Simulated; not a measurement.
**Geometry relaxation of Si₁₇H₈Cl₄ (part 1 of 3)**

- system: Si₁₇H₈Cl₄ (slab, 29 atoms in the cell)
- method: DFT PBE+D3(BJ), scalar-relativistic, plane waves, PAW, no spin polarisation

The structure derives from an entry of the Crystallography Open Database. The input holds or restrains some coordinates. Forces given for the steps count only the free coordinates. It belongs to a series of runs on one base structure; here: 1 SiH4 a cell, flat, over a hollow Cl-Cl-Cl site.

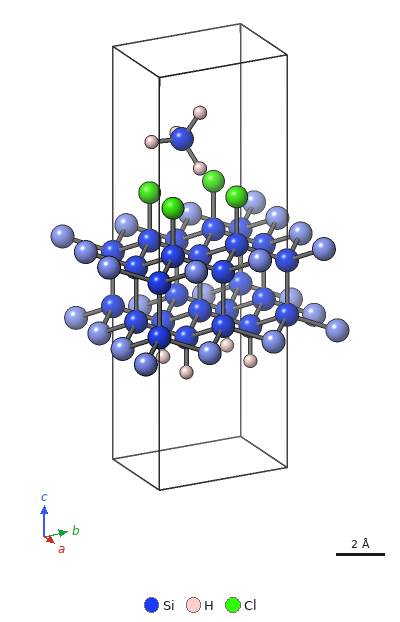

**Figure 1.** The input geometry (ball-and-stick view of the cell of the calculation, with the vacuum cut short, seen slightly off an axis; neighbours outside the cell are drawn fainter). An atom can appear more than once, as a periodic image.

**Input file**
```yaml
crystal:
  lattice:
    - [7.6671877233, 0.0, 0.0]
    - [-3.8335938617, 6.639979344, 0.0]
    - [0.0, 0.0, 27.8359453509]
  atoms:
    - { symbol: Si, position: [0.6666666667, 0.3333333333, 0.339129851] }
    - { symbol: Si, position: [0.6666666667, 0.8333333333, 0.339129851] }
    - { symbol: Si, position: [0.1666666667, 0.3333333333, 0.339129851] }
    - { symbol: Si, position: [0.1666666667, 0.8333333333, 0.339129851] }
    - { symbol: Si, position: [0.5, 0.5, 0.3672420297] }
    - { symbol: Si, position: [0.5, 0.0, 0.3672420297] }
    - { symbol: Si, position: [0.0, 0.5, 0.3672420297] }
    - { symbol: Si, position: [0.0, 0.0, 0.3672420297] }
    - { symbol: Si, position: [0.0, 0.5, 0.4515180438] }
    - { symbol: Si, position: [0.0, 0.0, 0.4515180438] }
    - { symbol: Si, position: [0.5, 0.5, 0.4515180438] }
    - { symbol: Si, position: [0.5, 0.0, 0.4515180438] }
    - { symbol: Si, position: [0.8333333333, 0.6666666667, 0.4792795802] }
    - { symbol: Si, position: [0.8333333333, 0.1666666667, 0.4792795802] }
    - { symbol: Si, position: [0.3333333333, 0.6666666667, 0.4792795802] }
    - { symbol: Si, position: [0.3333333333, 0.1666666667, 0.4792795802] }
    - { symbol: H, position: [0.6666666667, 0.3333333333, 0.2851755106] }
    - { symbol: H, position: [0.6666666667, 0.8333333333, 0.2851755106] }
    - { symbol: H, position: [0.1666666667, 0.3333333333, 0.2851755106] }
    - { symbol: H, position: [0.1666666667, 0.8333333333, 0.2851755106] }
    - { symbol: Cl, position: [0.8333333333, 0.6666666667, 0.5536868011] }
    - { symbol: Cl, position: [0.8333333333, 0.1666666667, 0.5536868011] }
    - { symbol: Cl, position: [0.3333333333, 0.6666666667, 0.5536868011] }
    - { symbol: Cl, position: [0.3333333333, 0.1666666667, 0.5536868011] }
    - { symbol: H, position: [0.1962309012, 0.4263671698, 0.630723883] }
    - { symbol: Si, position: [0.3768632014, 0.4036079531, 0.630723883] }
    - { symbol: H, position: [0.3159410533, 0.1874633345, 0.630723883] }
    - { symbol: H, position: [0.5, 0.5, 0.5874560872] }
    - { symbol: H, position: [0.5, 0.5, 0.6739916788] }
basis:
  ecutwfc: 420
kpoints:
  mp_grid: { grid: [3, 3, 1] }
hamiltonian:
  xc: pbe
  dispersion: d3bj
scf:
  occupations: { method: gaussian, width: 0.05 }
output:
  forces: true
  eigenvalues: true
  write_density: true
  write_potential: true
  elf: true
  volumetric_format: npy
relax:
  adjacent_minimum: "off"
  f_tol: 0.04
  max_steps: 100
  constraints: [{ sites: [0, 1, 2, 3, 4, 5, 6, 7] }]
efield:
  axis: 3
  dipole_correction: true
  ramp_width: 0.04
```

Launched with:
```bash
dft run input.yaml --threads 4 --pin off --max-ram 10240MiB --backend cpu --events-out ev --progress --plain --runs-dir out
```

**Output**
```
Engine: dft, x86_64-unknown-linux-gnu
Pseudopotentials: kind: paw
Pseudopotential: Si, paw, valence charge 4, recommended cutoff 420 eV (normal), Si.paw
Pseudopotential: H, paw, valence charge 1, recommended cutoff 420 eV (normal), H.paw
Pseudopotential: Cl, paw, valence charge 7, recommended cutoff 420 eV (normal), Cl.paw
Functional definition: PBE
  parameter kappa = 0.804
  parameter beta = 0.06672455060314922
  exchange = pbe_x(kappa = kappa, mu = beta*pi^2/3)
  correlation = pbe_c(beta = beta)
Crystal: 29 atoms, lattice volume = 1417.127 Å³
Basis set: ecut = 420 eV, 27675 PW (Γ), exchange–correlation on 108×108×384 points (8 copies of the dense FFT grid, shifted against one another)
Bands: 81, of which v1, the nominal top of the filled ones, is band 52 counted from 1 (51 counted from 0)
Symmetry: 1 space group operations
Space group: P1 (ITA 1), of the structure as read, at distance tolerance 1.1e-4 Å
k-points: 5 of 9 (time reversal used)
Non-local potential: Si, projectors of the file, l = 0: 2, l = 1: 2, l = 2: 2
Non-local potential: H, projectors of the file, l = 0: 2, l = 1: 1
Non-local potential: Cl, projectors of the file, l = 0: 2, l = 1: 2, l = 2: 2
PAW form: soft (Blöchl's): semilocal exchange-correlation on the pseudo side does not see the compensation charge
PAW one-centre angular grid: Si, 110 points (default); XC on 64 Gauss nodes
PAW one-centre angular grid: H, 110 points (default); XC on 64 Gauss nodes
PAW one-centre angular grid: Cl, 110 points (default); XC on 64 Gauss nodes
Initial density: superposition of atomic densities (neutral atoms: chi_scale 0, normalization atom), corrected by the library's trained network
Initial wavefunctions: pseudopotential atomic-orbital guess
Functional: x = pbe(κ = 0.804, μ = 0.2195149727645171), c = pbe(β = 0.06672455060314922)
SCF iter   1: F=—  HF=-15262.412085 eV  |F-HF|=—  |Δ(HF+E_count)|=         —  Δρ=1.72e-3  dr2=2.54e-1  ethr=1.77e-3  p=-0.327 e·Å  D=-4.17e-2 V/Å  ΔV_dip=1.16 eV  dr2_dipole=3.63e-3  V_vac-E_F(+/−)=4.94/3.78 eV  ⟨swp⟩=9.0  Hψ=2347  notcnv=0  defer=26
efield: sawtooth ramp at fractional position 0.9596 (placed from the atoms, in the widest stretch of the axis that holds none; the zero of the levels goes with the place), width 0.0400; the density the first Hamiltonian is built on has a dipole p = -0.327 e·Å; the dipole correction subtracts the counter field D = -4.17e-2 V/Å, which shifts the + side's vacuum level by +1.16 eV against the − side's; the planar-averaged density in the ramp window peaks in size at 2.4e-6 e/Å³
preconditioner: auto → Resta (q_TF=auto, 1.765 Å⁻¹)  ε∞=2.2  [insulator: Δε(μ)=1.257 eV  Ē_g=9.051 eV  σ=0.050 eV  W_gap=1.00  n_scr=122 (ndim 8)  ℏωp=10.0 eV  f_vac=0.602  D(μ)=0.00/eV (n_scr^D=0)  ε∞_Penn≈2.2  vacuum switching on, ρ_ref=5.9e-3 e/Å³]
SCF iter   2: F=—  HF=-15262.375659 eV  |F-HF|=—  |Δ(HF+E_count)|=   3.64e-2  Δρ=8.89e-4  dr2=4.03e-2  ethr=2.44e-4  p=-0.281 e·Å  D=-3.59e-2 V/Å  ΔV_dip=1.00 eV  dr2_dipole=5.24e-3  V_vac-E_F(+/−)=5.17/4.17 eV  ⟨swp⟩=3.2  Hψ=594  notcnv=0  defer=115
SCF iter   3: F=—  HF=-15262.372549 eV  |F-HF|=—  |Δ(HF+E_count)|=   3.11e-3  Δρ=4.84e-4  dr2=5.73e-3  ethr=3.88e-5  p=-0.331 e·Å  D=-4.22e-2 V/Å  ΔV_dip=1.18 eV  dr2_dipole=5.05e-4  V_vac-E_F(+/−)=5.22/4.05 eV  ⟨swp⟩=2.2  Hψ=449  notcnv=0  defer=115
SCF iter   4: F=—  HF=-15262.375486 eV  |F-HF|=—  |Δ(HF+E_count)|=   2.94e-3  Δρ=2.01e-4  dr2=2.68e-3  ethr=5.51e-6  p=-0.314 e·Å  D=-4.02e-2 V/Å  ΔV_dip=1.12 eV  dr2_dipole=7.15e-4  V_vac-E_F(+/−)=5.21/4.09 eV  ⟨swp⟩=2.0  Hψ=555  notcnv=0  defer=115
SCF iter   5: F=—  HF=-15262.375953 eV  |F-HF|=—  |Δ(HF+E_count)|=   4.66e-4  Δρ=6.25e-5  dr2=6.54e-5  ethr=2.57e-6  p=-0.332 e·Å  D=-4.24e-2 V/Å  ΔV_dip=1.18 eV  dr2_dipole=4.94e-7  V_vac-E_F(+/−)=5.27/4.09 eV  ⟨swp⟩=2.2  Hψ=459  notcnv=0  defer=115
SCF iter   6: F=-15262.376017 eV  HF=-15262.376010 eV  |F-HF|=6.89e-6  |Δ(HF+E_count)|=   5.74e-5  Δρ=2.21e-5  dr2=6.87e-6  ethr=3.85e-8  p=-0.333 e·Å  D=-4.25e-2 V/Å  ΔV_dip=1.18 eV  dr2_dipole=1.39e-7  V_vac-E_F(+/−)=5.28/4.09 eV  ⟨swp⟩=27.0  Hψ=5401  notcnv=0
SCF 1 converged in 6 iterations: F = -15262.376017 eV  dr2 = 6.87e-6
  greatest PAW one-centre occupation: 0.917 electrons in one spin orbital (limit 2), on the Cl atom at site 23 (counted from 0), in its partial waves of l = 0
relax step   1: F+E_penalty+E_count = -15262.37601684 eV  Δ(F+E_penalty+E_count) = +0.000e0 eV  max|allowed force component| = 1.486e0 eV/Å  Δτ_max = 0.0000 Å  (6 SCF iters, dr2 threshold 4.00e-5 eV, accepted)
Initial density: handed on by an earlier stage of this run
Initial wavefunctions: those handed on with the density
iter 1 solved again at ethr=2.77e-4 eV; its pass at ethr=3.10e-3 eV (dr2=2.88e-1 eV) is discarded
SCF iter   1: F=—  HF=-15262.987494 eV  |F-HF|=—  |Δ(HF+E_count)|=         —  Δρ=5.92e-3  dr2=3.05e-1  ethr=2.77e-4  p=-0.333 e·Å  D=-4.25e-2 V/Å  ΔV_dip=1.18 eV  dr2_dipole=2.21e-4  V_vac-E_F(+/−)=5.34/4.16 eV  ⟨swp⟩=2.0  Hψ=1533  notcnv=0  defer=115
efield: sawtooth ramp at fractional position 0.9596 (handed on by an earlier solve), width 0.0400; the density the first Hamiltonian is built on has a dipole p = -0.333 e·Å; the dipole correction subtracts the counter field D = -4.25e-2 V/Å, which shifts the + side's vacuum level by +1.18 eV against the − side's; the planar-averaged density in the ramp window peaks in size at 1.1e-6 e/Å³
preconditioner: auto → Resta (q_TF=auto, 1.765 Å⁻¹)  ε∞=2.2  [insulator: Δε(μ)=1.183 eV  Ē_g=9.267 eV  σ=0.050 eV  W_gap=1.00  n_scr=122 (ndim 8)  ℏωp=10.1 eV  f_vac=0.597  D(μ)=0.00/eV (n_scr^D=0)  ε∞_Penn≈2.2  vacuum switching on, ρ_ref=6.2e-3 e/Å³]
SCF iter   2: F=—  HF=-15262.942899 eV  |F-HF|=—  |Δ(HF+E_count)|=   4.46e-2  Δρ=2.79e-3  dr2=6.14e-2  ethr=2.77e-4  p=-0.326 e·Å  D=-4.16e-2 V/Å  ΔV_dip=1.16 eV  dr2_dipole=1.49e-3  V_vac-E_F(+/−)=5.35/4.19 eV  ⟨swp⟩=2.0  Hψ=478  notcnv=0  defer=115
SCF iter   3: F=—  HF=-15262.945948 eV  |F-HF|=—  |Δ(HF+E_count)|=   3.05e-3  Δρ=8.34e-4  dr2=4.69e-2  ethr=5.90e-5  p=-0.394 e·Å  D=-5.03e-2 V/Å  ΔV_dip=1.40 eV  dr2_dipole=1.47e-2  V_vac-E_F(+/−)=5.51/4.11 eV  ⟨swp⟩=2.2  Hψ=638  notcnv=0  defer=115
SCF iter   4: F=—  HF=-15262.938896 eV  |F-HF|=—  |Δ(HF+E_count)|=   7.05e-3  Δρ=2.53e-4  dr2=2.66e-3  ethr=4.51e-5  p=-0.323 e·Å  D=-4.13e-2 V/Å  ΔV_dip=1.15 eV  dr2_dipole=4.49e-4  V_vac-E_F(+/−)=5.35/4.20 eV  ⟨swp⟩=2.2  Hψ=482  notcnv=0  defer=115
SCF iter   5: F=—  HF=-15262.938738 eV  |F-HF|=—  |Δ(HF+E_count)|=   1.58e-4  Δρ=8.83e-5  dr2=1.74e-4  ethr=2.56e-6  p=-0.329 e·Å  D=-4.20e-2 V/Å  ΔV_dip=1.17 eV  dr2_dipole=2.30e-6  V_vac-E_F(+/−)=5.34/4.18 eV  ⟨swp⟩=2.2  Hψ=418  notcnv=0  defer=115
SCF iter   6: F=-15262.938748 eV  HF=-15262.938750 eV  |F-HF|=2.50e-6  |Δ(HF+E_count)|=   1.19e-5  Δρ=3.22e-5  dr2=2.24e-5  ethr=9.62e-8  p=-0.326 e·Å  D=-4.16e-2 V/Å  ΔV_dip=1.16 eV  dr2_dipole=3.07e-7  V_vac-E_F(+/−)=5.34/4.18 eV  ⟨swp⟩=23.2  Hψ=4708  notcnv=0
SCF 2 converged in 6 iterations: F = -15262.938748 eV  dr2 = 2.24e-5
  greatest PAW one-centre occupation: 0.914 electrons in one spin orbital (limit 2), on the Cl atom at site 23 (counted from 0), in its partial waves of l = 0
relax step   2: F+E_penalty+E_count = -15262.93874777 eV  Δ(F+E_penalty+E_count) = -5.627e-1 eV  max|allowed force component| = 3.323e-1 eV/Å  Δτ_max = 0.1944 Å  (6 SCF iters, dr2 threshold 1.00e-4 eV, accepted)
[... from here on the SCF iterations and repeated set-up lines of each step are left out, up to the last step ...]
SCF 3 converged in 7 iterations: F = -15263.079926 eV  dr2 = 1.52e-6
relax step   3: F+E_penalty+E_count = -15263.07992564 eV  Δ(F+E_penalty+E_count) = -1.412e-1 eV  max|allowed force component| = 2.913e-1 eV/Å  Δτ_max = 0.2000 Å  (7 SCF iters, dr2 threshold 6.90e-6 eV, accepted)
SCF 4 converged in 7 iterations: F = -15263.206655 eV  dr2 = 1.10e-6
relax step   4: F+E_penalty+E_count = -15263.20665478 eV  Δ(F+E_penalty+E_count) = -1.267e-1 eV  max|allowed force component| = 1.884e-1 eV/Å  Δτ_max = 0.1905 Å  (7 SCF iters, dr2 threshold 5.30e-6 eV, accepted)
SCF 5 converged in 6 iterations: F = -15263.288311 eV  dr2 = 9.26e-6
relax step   5: F+E_penalty+E_count = -15263.28831073 eV  Δ(F+E_penalty+E_count) = -8.166e-2 eV  max|allowed force component| = 1.254e-1 eV/Å  Δτ_max = 0.2000 Å  (6 SCF iters, dr2 threshold 1.49e-5 eV, accepted)
SCF 6 converged in 7 iterations: F = -15263.344486 eV  dr2 = 5.10e-7
relax step   6: F+E_penalty+E_count = -15263.34448648 eV  Δ(F+E_penalty+E_count) = -5.618e-2 eV  max|allowed force component| = 9.853e-2 eV/Å  Δτ_max = 0.1937 Å  (7 SCF iters, dr2 threshold 6.58e-6 eV, accepted)
SCF 7 converged in 7 iterations: F = -15263.381618 eV  dr2 = 8.77e-7
relax step   7: F+E_penalty+E_count = -15263.38161839 eV  Δ(F+E_penalty+E_count) = -3.713e-2 eV  max|allowed force component| = 5.761e-2 eV/Å  Δτ_max = 0.2000 Å  (7 SCF iters, dr2 threshold 4.30e-6 eV, accepted)
SCF 8 converged in 10 iterations: F = -15263.400503 eV  dr2 = 5.55e-10
relax step   8: F+E_penalty+E_count = -15263.40050318 eV  Δ(F+E_penalty+E_count) = -1.888e-2 eV  max|allowed force component| = 3.848e-2 eV/Å  Δτ_max = 0.2000 Å  (10 SCF iters, accepted)
SCF 9 converged in 10 iterations: F = -15263.407281 eV  dr2 = 4.15e-10
relax step   9: F+E_penalty+E_count = -15263.40728058 eV  Δ(F+E_penalty+E_count) = -6.777e-3 eV  max|allowed force component| = 7.550e-2 eV/Å  Δτ_max = 0.1950 Å  (10 SCF iters, accepted)
SCF 10 converged in 6 iterations: F = -15263.408696 eV  dr2 = 1.27e-6
relax step  10: F+E_penalty+E_count = -15263.40869551 eV  Δ(F+E_penalty+E_count) = -1.415e-3 eV  max|allowed force component| = 6.365e-2 eV/Å  Δτ_max = 0.1126 Å  (6 SCF iters, dr2 threshold 2.54e-6 eV, accepted)
SCF 11 converged in 5 iterations: F = -15263.409879 eV  dr2 = 1.63e-6
relax step  11: F+E_penalty+E_count = -15263.40987850 eV  Δ(F+E_penalty+E_count) = -1.183e-3 eV  max|allowed force component| = 1.745e-2 eV/Å  Δτ_max = 0.0231 Å  (5 SCF iters, dr2 threshold 2.88e-6 eV, accepted)
iter 1 solved again at ethr=1.59e-9 eV; its pass at ethr=3.10e-3 eV (dr2=1.65e-6 eV) is discarded
SCF iter   1: F=—  HF=-15263.409775 eV  |F-HF|=—  |Δ(HF+E_count)|=         —  Δρ=4.61e-6  dr2=1.66e-6  ethr=1.59e-9  p=-0.310 e·Å  D=-3.96e-2 V/Å  ΔV_dip=1.10 eV  dr2_dipole=3.75e-7  V_vac-E_F(+/−)=5.19/4.09 eV  ⟨swp⟩=1.0  Hψ=980  notcnv=0
efield: sawtooth ramp at fractional position 0.9596 (handed on by an earlier solve), width 0.0400; the density the first Hamiltonian is built on has a dipole p = -0.310 e·Å; the dipole correction subtracts the counter field D = -3.96e-2 V/Å, which shifts the + side's vacuum level by +1.10 eV against the − side's; the planar-averaged density in the ramp window peaks in size at 1.4e-6 e/Å³
SCF iter   2: F=—  HF=-15263.409880 eV  |F-HF|=—  |Δ(HF+E_count)|=   1.05e-4  Δρ=3.07e-6  dr2=9.14e-7  ethr=1.59e-9  p=-0.309 e·Å  D=-3.95e-2 V/Å  ΔV_dip=1.10 eV  dr2_dipole=2.67e-7  V_vac-E_F(+/−)=5.19/4.09 eV  ⟨swp⟩=2.0  Hψ=550  notcnv=0
SCF iter   3: F=-15263.409880 eV  HF=-15263.409880 eV  |F-HF|=1.99e-8  |Δ(HF+E_count)|=   1.26e-7  Δρ=1.79e-6  dr2=4.74e-8  ethr=9.62e-11  p=-0.310 e·Å  D=-3.95e-2 V/Å  ΔV_dip=1.10 eV  dr2_dipole=1.57e-9  V_vac-E_F(+/−)=5.19/4.09 eV  ⟨swp⟩=10.4  Hψ=2606  notcnv=0
SCF 12 converged in 3 iterations: F = -15263.409880 eV  dr2 = 4.74e-8
relax step  12: F+E_penalty+E_count = -15263.40988006 eV  Δ(F+E_penalty+E_count) = -1.557e-6 eV  max|allowed force component| = 1.746e-2 eV/Å  Δτ_max = 0.0000 Å  (3 SCF iters, accepted)
```

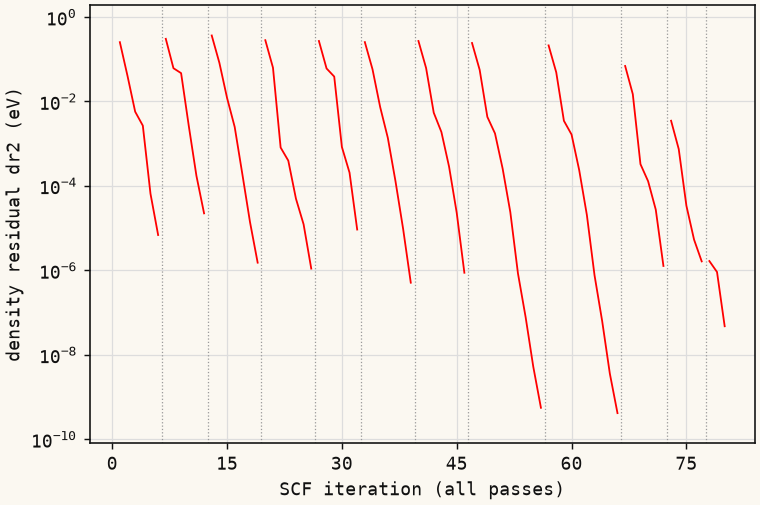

**Figure 2.** Convergence of the self-consistent field: density residual dr2 against the SCF iteration. The dotted lines part the SCF passes of the relaxation: geometry steps, rejected trials and re-solves on a re-selected basis. The 12 passes take 3 to 10 iterations each, 80 in all.

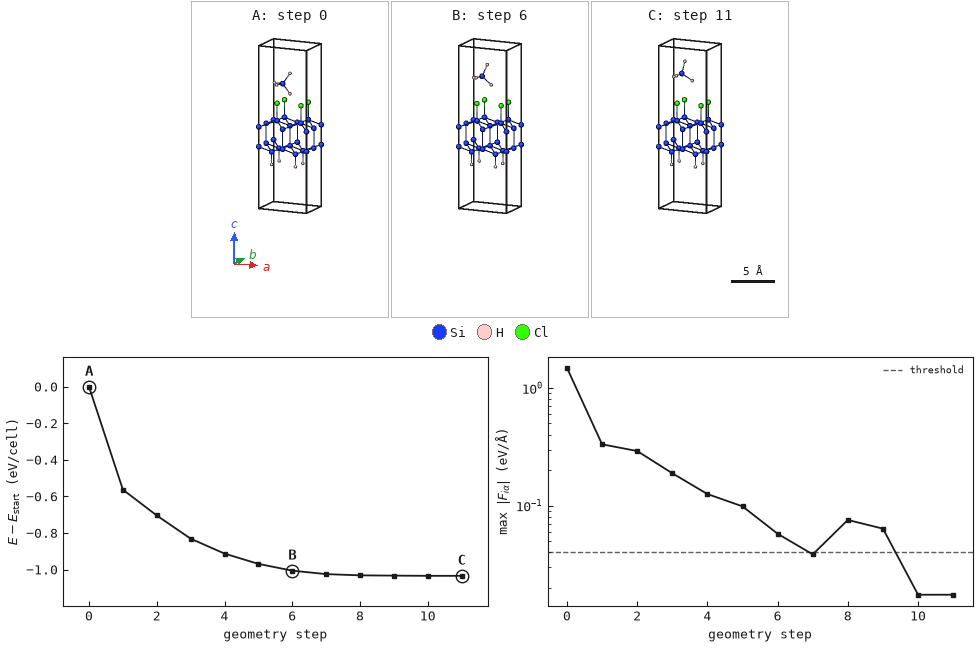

**Figure 3.** Frames of the restrained relaxation (ball-and-stick view of the cell of the calculation, with the vacuum cut short (origin shifted), seen slightly off an axis) above the curves, on which the letters mark them (the first geometry is step 0 here and step 1 in the log).

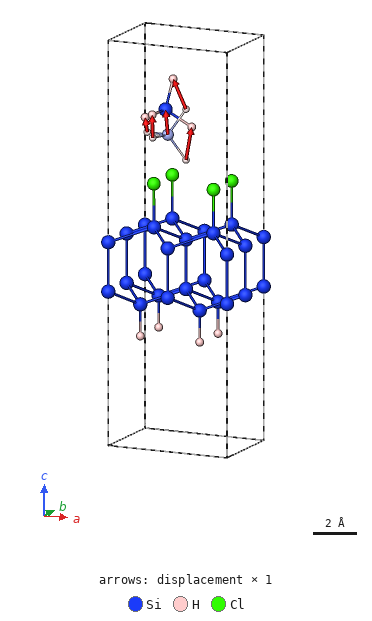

**Figure 4.** Start (faint) and end (solid) with the displacements as red arrows, at true length (ball-and-stick view of the cell of the calculation, with the vacuum cut short (origin shifted), seen slightly off an axis). The largest move is that of H28, 1.58 Å. Largest moves by element: H 1.58 Å, Si 1.20 Å, Cl 0.02 Å. The cell stays as it was. Distances before and after: H25–Si26 1.480 → 1.493 Å. After 11 geometry steps the energy has fallen by 1.034 eV per cell of the calculation. Largest force component: 1.5 eV/Å at the start, 0.017 eV/Å at the end. (Atoms are counted from 1 in the order of the input.)

Timing: the PBE+D3(BJ) relaxation behind this (29 atoms in its input) needed 2.1 min on 4 threads of Intel Xeon 6975P-C (Granite Rapids), with a peak memory of 2.7 GiB. The host was shared, so the time is rough. The program was a development build.
